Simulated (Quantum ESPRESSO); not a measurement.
**Wannier calculation, with input and output: ScCo (part 1 of 2)**

System: ScCo (Pm-3m, 2 atoms in the cell).
Method: Kohn-Sham DFT of a periodic cell, PBEsol, PseudoDojo 0.4.1 SR PBEsol standard, spin-polarised (Quantum ESPRESSO 7.5).

The structure derives from an entry of the Crystallography Open Database.

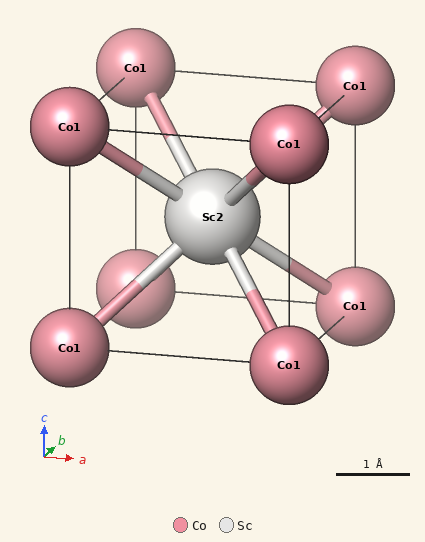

**Figure 1.** The input geometry (ball-and-stick view of the cell of the calculation, seen slightly off an axis; atoms are numbered from 1 in the order of the input).

### Input
```
&CONTROL
  calculation = 'scf'
  prefix = 'pwscf'
  outdir = './tmp'
  pseudo_dir = './pseudo'
  tprnfor = .true.
  tstress = .true.
  disk_io = 'low'
/
&SYSTEM
  ibrav = 0
  nat = 2
  ntyp = 2
  ecutwfc = 96
  nbnd = 24
  occupations = 'smearing'
  smearing = 'fd'
  degauss = 0.00367493
  nspin = 2
  starting_magnetization(1) = 0.1176
  starting_magnetization(2) = 0
/
&ELECTRONS
  conv_thr = 4d-10
  electron_maxstep = 120
  mixing_beta = 0.3
  diagonalization = 'rmm-davidson'
  diago_david_ndim = 4
/
ATOMIC_SPECIES
Co    58.9332 Co.upf
Sc    44.9559 Sc.upf
CELL_PARAMETERS angstrom
   3.1450000000    0.0000000000    0.0000000000
   0.0000000000    3.1450000000    0.0000000000
   0.0000000000    0.0000000000    3.1450000000
ATOMIC_POSITIONS crystal
Co     0.0000000000    0.0000000000    0.0000000000
Sc     0.5000000000    0.5000000000    0.5000000000
K_POINTS automatic
6 6 6 0 0 0
```

### File pw2wan_up.in
```
&INPUTPP
  prefix = 'pwscf'
  outdir = './tmp'
  seedname = 'w_up'
  write_mmn = .true.
  write_amn = .true.
  spin_component = 'up'
  scdm_proj = .true.
  scdm_entanglement = 'erfc'
  scdm_mu = 16.71
  scdm_sigma = 3
/
```

### File pw2wan_dn.in
```
&INPUTPP
  prefix = 'pwscf'
  outdir = './tmp'
  seedname = 'w_dn'
  write_mmn = .true.
  write_amn = .true.
  spin_component = 'down'
  scdm_proj = .true.
  scdm_entanglement = 'erfc'
  scdm_mu = 17.71
  scdm_sigma = 3
/
```

### File bands.in
```
&CONTROL
  calculation = 'bands'
  prefix = 'pwscf'
  outdir = './tmp'
  pseudo_dir = './pseudo'
  disk_io = 'low'
/
&SYSTEM
  ibrav = 0
  nat = 2
  ntyp = 2
  ecutwfc = 96
  nbnd = 37
  occupations = 'smearing'
  smearing = 'fd'
  degauss = 0.00367493
  nspin = 2
  starting_magnetization(1) = 0.1176
  starting_magnetization(2) = 0
/
&ELECTRONS
  conv_thr = 1d-08
  electron_maxstep = 120
  mixing_beta = 0.3
  diagonalization = 'rmm-davidson'
  diago_david_ndim = 4
  diago_full_acc = .true.
/
ATOMIC_SPECIES
Co    58.9332 Co.upf
Sc    44.9559 Sc.upf
CELL_PARAMETERS angstrom
   3.1450000000    0.0000000000    0.0000000000
   0.0000000000    3.1450000000    0.0000000000
   0.0000000000    0.0000000000    3.1450000000
ATOMIC_POSITIONS crystal
Co     0.0000000000    0.0000000000    0.0000000000
Sc     0.5000000000    0.5000000000    0.5000000000
K_POINTS crystal
93
  0.00000000   0.00000000   0.00000000 1
  0.00000000   0.04166700   0.00000000 1
  0.00000000   0.08333300   0.00000000 1
  0.00000000   0.12500000   0.00000000 1
  0.00000000   0.16666700   0.00000000 1
  0.00000000   0.20833300   0.00000000 1
  0.00000000   0.25000000   0.00000000 1
  0.00000000   0.29166700   0.00000000 1
  0.00000000   0.33333300   0.00000000 1
  0.00000000   0.37500000   0.00000000 1
  0.00000000   0.41666700   0.00000000 1
  0.00000000   0.45833300   0.00000000 1
  0.00000000   0.50000000   0.00000000 1
  0.04166700   0.50000000   0.00000000 1
  0.08333300   0.50000000   0.00000000 1
  0.12500000   0.50000000   0.00000000 1
  0.16666700   0.50000000   0.00000000 1
  0.20833300   0.50000000   0.00000000 1
  0.25000000   0.50000000   0.00000000 1
  0.29166700   0.50000000   0.00000000 1
  0.33333300   0.50000000   0.00000000 1
  0.37500000   0.50000000   0.00000000 1
  0.41666700   0.50000000   0.00000000 1
  0.45833300   0.50000000   0.00000000 1
  0.50000000   0.50000000   0.00000000 1
  0.47058800   0.47058800   0.00000000 1
  0.44117600   0.44117600   0.00000000 1
  0.41176500   0.41176500   0.00000000 1
  0.38235300   0.38235300   0.00000000 1
  0.35294100   0.35294100   0.00000000 1
  0.32352900   0.32352900   0.00000000 1
  0.29411800   0.29411800   0.00000000 1
  0.26470600   0.26470600   0.00000000 1
  0.23529400   0.23529400   0.00000000 1
  0.20588200   0.20588200   0.00000000 1
  0.17647100   0.17647100   0.00000000 1
  0.14705900   0.14705900   0.00000000 1
  0.11764700   0.11764700   0.00000000 1
  0.08823500   0.08823500   0.00000000 1
  0.05882400   0.05882400   0.00000000 1
  0.02941200   0.02941200   0.00000000 1
  0.00000000   0.00000000   0.00000000 1
  0.02381000   0.02381000   0.02381000 1
  0.04761900   0.04761900   0.04761900 1
  0.07142900   0.07142900   0.07142900 1
  0.09523800   0.09523800   0.09523800 1
  0.11904800   0.11904800   0.11904800 1
  0.14285700   0.14285700   0.14285700 1
  0.16666700   0.16666700   0.16666700 1
  0.19047600   0.19047600   0.19047600 1
  0.21428600   0.21428600   0.21428600 1
  0.23809500   0.23809500   0.23809500 1
  0.26190500   0.26190500   0.26190500 1
  0.28571400   0.28571400   0.28571400 1
  0.30952400   0.30952400   0.30952400 1
  0.33333300   0.33333300   0.33333300 1
  0.35714300   0.35714300   0.35714300 1
  0.38095200   0.38095200   0.38095200 1
  0.40476200   0.40476200   0.40476200 1
  0.42857100   0.42857100   0.42857100 1
  0.45238100   0.45238100   0.45238100 1
  0.47619000   0.47619000   0.47619000 1
  0.50000000   0.50000000   0.50000000 1
  0.47058800   0.50000000   0.47058800 1
  0.44117600   0.50000000   0.44117600 1
  0.41176500   0.50000000   0.41176500 1
  0.38235300   0.50000000   0.38235300 1
  0.35294100   0.50000000   0.35294100 1
  0.32352900   0.50000000   0.32352900 1
  0.29411800   0.50000000   0.29411800 1
  0.26470600   0.50000000   0.26470600 1
  0.23529400   0.50000000   0.23529400 1
  0.20588200   0.50000000   0.20588200 1
  0.17647100   0.50000000   0.17647100 1
  0.14705900   0.50000000   0.14705900 1
  0.11764700   0.50000000   0.11764700 1
  0.08823500   0.50000000   0.08823500 1
  0.05882400   0.50000000   0.05882400 1
  0.02941200   0.50000000   0.02941200 1
  0.00000000   0.50000000   0.00000000 1
  0.50000000   0.50000000   0.00000000 1
  0.50000000   0.50000000   0.04166700 1
  0.50000000   0.50000000   0.08333300 1
  0.50000000   0.50000000   0.12500000 1
  0.50000000   0.50000000   0.16666700 1
  0.50000000   0.50000000   0.20833300 1
  0.50000000   0.50000000   0.25000000 1
  0.50000000   0.50000000   0.29166700 1
  0.50000000   0.50000000   0.33333300 1
  0.50000000   0.50000000   0.37500000 1
  0.50000000   0.50000000   0.41666700 1
  0.50000000   0.50000000   0.45833300 1
  0.50000000   0.50000000   0.50000000 1
```

Machine: 1 thread of Arm Neoverse V1, 24 GiB of memory available, shared host.

Launched with:
```bash
OMP_NUM_THREADS=1 pw.x -in pw.in > pw.out
OMP_NUM_THREADS=1 pw.x -in nscf.in > nscf.out
wannier90.x -pp w_up
OMP_NUM_THREADS=1 pw2wannier90.x -in pw2wan_up.in > pw2wan_up.out
wannier90.x w_up
wannier90.x -pp w_dn
OMP_NUM_THREADS=1 pw2wannier90.x -in pw2wan_dn.in > pw2wan_dn.out
wannier90.x w_dn
OMP_NUM_THREADS=1 pw.x -in bands.in > bands.out
```

### Output
```
This program is part of the open-source Quantum ESPRESSO suite
     for quantum simulation of materials; please cite
         "P. Giannozzi et al., J. Phys.:Condens. Matter 21 395502 (2009);
         "P. Giannozzi et al., J. Phys.:Condens. Matter 29 465901 (2017);
         "P. Giannozzi et al., J. Chem. Phys. 152 154105 (2020);
          URL
     in publications or presentations arising from this work. More details at

     Message from routine setup:
     using ibrav=0 with symmetry is DISCOURAGED, use correct ibrav instead

     G-vector sticks info
     --------------------
     sticks:   dense  smooth     PW     G-vecs:    dense   smooth      PW
     Sum        1085    1085    325                26745    26745    4385

     Using Slab Decomposition

     bravais-lattice index     =            0
     lattice parameter (alat)  =       5.9432  a.u.
     unit-cell volume          =     209.9223 (a.u.)^3
     number of atoms/cell      =            2
     number of atomic types    =            2
     number of electrons       =        28.00
     number of Kohn-Sham states=           24
     kinetic-energy cutoff     =      96.0000  Ry
     charge density cutoff     =     384.0000  Ry
     scf convergence threshold =      4.0E-10
     mixing beta               =       0.3000
     number of iterations used =            8  plain     mixing
     Exchange-correlation= PBESOL
                           (   1   4  10   8   0   0   0)

     celldm(1)=   5.943189  celldm(2)=   0.000000  celldm(3)=   0.000000
     celldm(4)=   0.000000  celldm(5)=   0.000000  celldm(6)=   0.000000

     crystal axes: (cart. coord. in units of alat)
               a(1) = (   1.000000   0.000000   0.000000 )
               a(2) = (   0.000000   1.000000   0.000000 )
               a(3) = (   0.000000   0.000000   1.000000 )

     reciprocal axes: (cart. coord. in units 2 pi/alat)
               b(1) = (  1.000000  0.000000  0.000000 )
               b(2) = (  0.000000  1.000000  0.000000 )
               b(3) = (  0.000000  0.000000  1.000000 )

     PseudoPot. # 1 for Co read from file:
     Co.upf
     Pseudo is Norm-conserving + core correction, Zval = 17.0
     Generated using ONCVPSP code by D. R. Hamann
     Using radial grid of 1388 points,  6 beta functions with:
                l(1) =   0
                l(2) =   0
                l(3) =   1
                l(4) =   1
                l(5) =   2
                l(6) =   2

     PseudoPot. # 2 for Sc read from file:
     Sc.upf
     Pseudo is Norm-conserving + core correction, Zval = 11.0
     Generated using ONCVPSP code by D. R. Hamann
     Using radial grid of 1642 points,  6 beta functions with:
                l(1) =   0
                l(2) =   0
                l(3) =   1
                l(4) =   1
                l(5) =   2
                l(6) =   2

     atomic species   valence    mass     pseudopotential
     Co               17.00    58.93320     Co( 1.00)
     Sc               11.00    44.95590     Sc( 1.00)

     Starting magnetic structure
     atomic species   magnetization
     Co              0.118
     Sc              0.000

     48 Sym. Ops., with inversion, found

   Cartesian axes

     site n.     atom                  positions (alat units)
         1        Co     tau(   1) = (   0.0000000   0.0000000   0.0000000  )
         2        Sc     tau(   2) = (   0.5000000   0.5000000   0.5000000  )

     number of k points=    20  Fermi-Dirac smearing, width (Ry)=  0.0037
                       cart. coord. in units 2pi/alat
        k(    1) = (   0.0000000   0.0000000   0.0000000), wk =   0.0046296
        k(    2) = (   0.0000000   0.0000000   0.1666667), wk =   0.0277778
        k(    3) = (   0.0000000   0.0000000   0.3333333), wk =   0.0277778
        k(    4) = (   0.0000000   0.0000000  -0.5000000), wk =   0.0138889
        k(    5) = (   0.0000000   0.1666667   0.1666667), wk =   0.0555556
        k(    6) = (   0.0000000   0.1666667   0.3333333), wk =   0.1111111
        k(    7) = (   0.0000000   0.1666667  -0.5000000), wk =   0.0555556
        k(    8) = (   0.0000000   0.3333333   0.3333333), wk =   0.0555556
        k(    9) = (   0.0000000   0.3333333  -0.5000000), wk =   0.0555556
        k(   10) = (   0.0000000  -0.5000000  -0.5000000), wk =   0.0138889
        k(   11) = (   0.1666667   0.1666667   0.1666667), wk =   0.0370370
        k(   12) = (   0.1666667   0.1666667   0.3333333), wk =   0.1111111
        k(   13) = (   0.1666667   0.1666667  -0.5000000), wk =   0.0555556
        k(   14) = (   0.1666667   0.3333333   0.3333333), wk =   0.1111111
        k(   15) = (   0.1666667   0.3333333  -0.5000000), wk =   0.1111111
        k(   16) = (   0.1666667  -0.5000000  -0.5000000), wk =   0.0277778
        k(   17) = (   0.3333333   0.3333333   0.3333333), wk =   0.0370370
        k(   18) = (   0.3333333   0.3333333  -0.5000000), wk =   0.0555556
        k(   19) = (   0.3333333  -0.5000000  -0.5000000), wk =   0.0277778
        k(   20) = (  -0.5000000  -0.5000000  -0.5000000), wk =   0.0046296

     Dense  grid:    26745 G-vectors     FFT dimensions: (  40,  40,  40)

     Generating pointlists ...
     new r_m :   0.3572 (alat units)  2.1231 (a.u.) for type    1
     new r_m :   0.3572 (alat units)  2.1231 (a.u.) for type    2

     Initial potential from superposition of free atoms

     starting charge      27.9973, renormalised to      28.0000
     Starting wfcs are   20 randomized atomic wfcs +    4 random wfcs

     Self-consistent Calculation

     iteration #  1     ecut=    96.00 Ry     beta= 0.30
     Davidson diagonalization with overlap
     ethr =  1.00E-02,  avg # of iterations =  3.2

     total energy              =    -402.12859232 Ry
     estimated scf accuracy    <       0.64812537 Ry

     total magnetization       =     0.62 Bohr mag/cell
     absolute magnetization    =     0.81 Bohr mag/cell

     iteration #  2     ecut=    96.00 Ry     beta= 0.30
     Davidson diagonalization with overlap
     ethr =  2.31E-03,  avg # of iterations =  2.0

     total energy              =    -401.89778243 Ry
     estimated scf accuracy    <       6.05785219 Ry

     total magnetization       =     0.59 Bohr mag/cell
     absolute magnetization    =     1.59 Bohr mag/cell

     iteration #  3     ecut=    96.00 Ry     beta= 0.30
     RMM-DIIS diagonalization
     ethr =  2.31E-03,  avg # of iterations =  2.5

     total energy              =    -402.33916795 Ry
     estimated scf accuracy    <       0.06848118 Ry

     total magnetization       =     0.62 Bohr mag/cell
     absolute magnetization    =     1.08 Bohr mag/cell

     iteration #  4     ecut=    96.00 Ry     beta= 0.30
     RMM-DIIS diagonalization
     ethr =  2.45E-04,  avg # of iterations =  2.8

     total energy              =    -402.34930352 Ry
     estimated scf accuracy    <       0.04243067 Ry

     total magnetization       =     0.55 Bohr mag/cell
     absolute magnetization    =     1.09 Bohr mag/cell

     iteration #  5     ecut=    96.00 Ry     beta= 0.30
     Davidson diagonalization with overlap
     ethr =  1.52E-04,  avg # of iterations =  1.8

     total energy              =    -402.35436679 Ry
     estimated scf accuracy    <       0.01608566 Ry

     total magnetization       =     0.44 Bohr mag/cell
     absolute magnetization    =     1.12 Bohr mag/cell

     iteration #  6     ecut=    96.00 Ry     beta= 0.30
     RMM-DIIS diagonalization
     ethr =  5.74E-05,  avg # of iterations =  2.5

     total energy              =    -402.35464150 Ry
     estimated scf accuracy    <       0.00715451 Ry

     total magnetization       =     0.41 Bohr mag/cell
     absolute magnetization    =     1.05 Bohr mag/cell

     iteration #  7     ecut=    96.00 Ry     beta= 0.30
     RMM-DIIS diagonalization
     ethr =  2.56E-05,  avg # of iterations =  2.5

     total energy              =    -402.35482040 Ry
     estimated scf accuracy    <       0.00281380 Ry

     total magnetization       =     0.40 Bohr mag/cell
     absolute magnetization    =     1.04 Bohr mag/cell

     iteration #  8     ecut=    96.00 Ry     beta= 0.30
     RMM-DIIS diagonalization
     ethr =  1.00E-05,  avg # of iterations =  2.5

     total energy              =    -402.35443797 Ry
     estimated scf accuracy    <       0.00150319 Ry

     total magnetization       =     0.39 Bohr mag/cell
     absolute magnetization    =     1.03 Bohr mag/cell

     iteration #  9     ecut=    96.00 Ry     beta= 0.30
     RMM-DIIS diagonalization
     ethr =  5.37E-06,  avg # of iterations =  2.7

     total energy              =    -402.35468498 Ry
     estimated scf accuracy    <       0.00020630 Ry

     total magnetization       =     0.35 Bohr mag/cell
     absolute magnetization    =     1.00 Bohr mag/cell

     iteration # 10     ecut=    96.00 Ry     beta= 0.30
     Davidson diagonalization with overlap
     ethr =  7.37E-07,  avg # of iterations =  2.7

     total energy              =    -402.35465187 Ry
     estimated scf accuracy    <       0.00047119 Ry

     total magnetization       =     0.35 Bohr mag/cell
     absolute magnetization    =     0.99 Bohr mag/cell

     iteration # 11     ecut=    96.00 Ry     beta= 0.30
     RMM-DIIS diagonalization
     ethr =  7.37E-07,  avg # of iterations =  3.0

     total energy              =    -402.35472051 Ry
     estimated scf accuracy    <       0.00006028 Ry

     total magnetization       =     0.35 Bohr mag/cell
     absolute magnetization    =     0.96 Bohr mag/cell

     iteration # 12     ecut=    96.00 Ry     beta= 0.30
     RMM-DIIS diagonalization
     ethr =  2.15E-07,  avg # of iterations =  2.5

     total energy              =    -402.35471800 Ry
     estimated scf accuracy    <       0.00001876 Ry

     total magnetization       =     0.35 Bohr mag/cell
     absolute magnetization    =     0.96 Bohr mag/cell

     iteration # 13     ecut=    96.00 Ry     beta= 0.30
     RMM-DIIS diagonalization
     ethr =  6.70E-08,  avg # of iterations =  2.5

     total energy              =    -402.35471933 Ry
     estimated scf accuracy    <       0.00001218 Ry

     total magnetization       =     0.35 Bohr mag/cell
     absolute magnetization    =     0.95 Bohr mag/cell

     iteration # 14     ecut=    96.00 Ry     beta= 0.30
     RMM-DIIS diagonalization
     ethr =  4.35E-08,  avg # of iterations =  2.5

     total energy              =    -402.35472010 Ry
     estimated scf accuracy    <       0.00000292 Ry

     total magnetization       =     0.35 Bohr mag/cell
     absolute magnetization    =     0.95 Bohr mag/cell

     iteration # 15     ecut=    96.00 Ry     beta= 0.30
     Davidson diagonalization with overlap
     ethr =  1.04E-08,  avg # of iterations =  2.0

     total energy              =    -402.35472056 Ry
     estimated scf accuracy    <       0.00000022 Ry

     total magnetization       =     0.35 Bohr mag/cell
     absolute magnetization    =     0.95 Bohr mag/cell

     iteration # 16     ecut=    96.00 Ry     beta= 0.30
     RMM-DIIS diagonalization
     ethr =  7.83E-10,  avg # of iterations =  2.7

     total energy              =    -402.35472063 Ry
     estimated scf accuracy    <          8.3E-09 Ry

     total magnetization       =     0.35 Bohr mag/cell
     absolute magnetization    =     0.94 Bohr mag/cell

     iteration # 17     ecut=    96.00 Ry     beta= 0.30
     RMM-DIIS diagonalization
     ethr =  2.95E-11,  avg # of iterations =  3.2

     total energy              =    -402.35472063 Ry
     estimated scf accuracy    <       0.00000003 Ry

     total magnetization       =     0.35 Bohr mag/cell
     absolute magnetization    =     0.94 Bohr mag/cell

     iteration # 18     ecut=    96.00 Ry     beta= 0.30
     RMM-DIIS diagonalization
     ethr =  2.95E-11,  avg # of iterations =  2.5

     total energy              =    -402.35472062 Ry
     estimated scf accuracy    <       0.00000002 Ry

     total magnetization       =     0.35 Bohr mag/cell
     absolute magnetization    =     0.94 Bohr mag/cell

     iteration # 19     ecut=    96.00 Ry     beta= 0.30
     RMM-DIIS diagonalization
     ethr =  2.95E-11,  avg # of iterations =  3.0
```

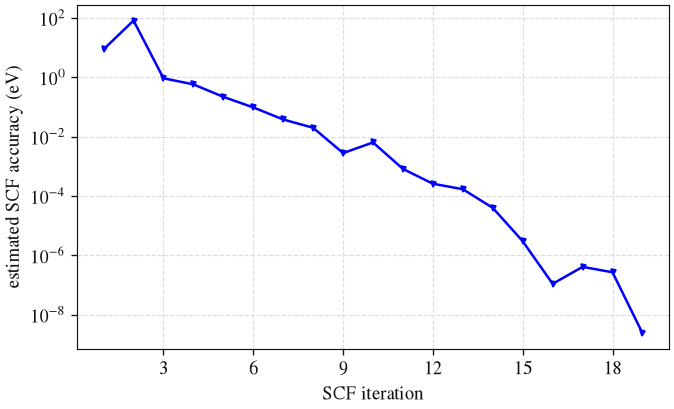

**Figure 2.** Convergence of the self-consistent field: estimated SCF accuracy against the iteration. The field takes 19 iterations in all.

```
     Magnetic moment per site  (integrated on atomic sphere of radius R)
     atom   1 (R=0.357)  charge= 16.0745  magn=  0.6406
     atom   2 (R=0.357)  charge=  9.1298  magn= -0.1388

     End of self-consistent calculation

 ------ SPIN UP ------------

          k = 0.0000 0.0000 0.0000 (  3287 PWs)   bands (ev):

   -80.5928 -44.0259 -44.0259 -44.0259 -34.6690 -13.2581 -13.2581 -13.2581
     7.3705  10.9420  10.9420  12.8987  12.8987  12.8987  15.6049  15.6049
    18.2764  18.2764  18.2764  22.3449  22.3449  22.3449  28.8920  28.8920

          k = 0.0000 0.0000 0.1667 (  3323 PWs)   bands (ev):

   -80.5926 -44.0292 -44.0257 -44.0257 -34.6599 -13.3459 -13.2515 -13.2515
     7.8675  11.1142  11.1248  12.8579  12.8579  12.9543  15.4277  15.5883
    17.5221  17.5221  18.2048  20.7587  23.5807  23.5807  28.3347  29.4832

          k = 0.0000 0.0000 0.3333 (  3354 PWs)   bands (ev):

   -80.5923 -44.0356 -44.0252 -44.0252 -34.6417 -13.5179 -13.2384 -13.2384
     9.2056  11.4133  11.5205  12.7857  12.7857  13.0706  14.7938  15.0039
    16.5055  16.5055  18.0563  19.3926  26.0797  26.0797  27.3487  29.3868

          k = 0.0000 0.0000-0.5000 (  3362 PWs)   bands (ev):

   -80.5921 -44.0388 -44.0249 -44.0249 -34.6325 -13.6021 -13.2318 -13.2318
    10.5396  11.1911  11.7726  12.7548  12.7548  13.1315  13.7661  14.7392
    16.1044  16.1044  17.9791  19.3895  26.9193  28.8030  28.8030  29.2555

          k = 0.0000 0.1667 0.1667 (  3327 PWs)   bands (ev):

   -80.5924 -44.0290 -44.0287 -44.0254 -34.6512 -13.3436 -13.3310 -13.2446
     8.3320  11.2358  11.3282  12.7375  12.7760  13.0001  15.4400  15.5891
    16.7687  17.2144  18.1116  21.2056  22.3436  24.4700  28.4040  30.7451

          k = 0.0000 0.1667 0.3333 (  3339 PWs)   bands (ev):

   -80.5921 -44.0352 -44.0283 -44.0250 -34.6336 -13.5056 -13.3199 -13.2307
     9.5482  11.4455  11.7250  12.6305  12.6667  12.9338  14.7849  15.3361
    16.2400  16.7404  17.9847  19.6733  23.8125  26.5374  27.4639  29.4994

          k = 0.0000 0.1667-0.5000 (  3340 PWs)   bands (ev):
```

Timing: the Quantum ESPRESSO run behind this (2 atoms in its input) took 9.5 min of wall time on one thread of Arm Neoverse V1. The machine was shared with other jobs, which can slow a run.
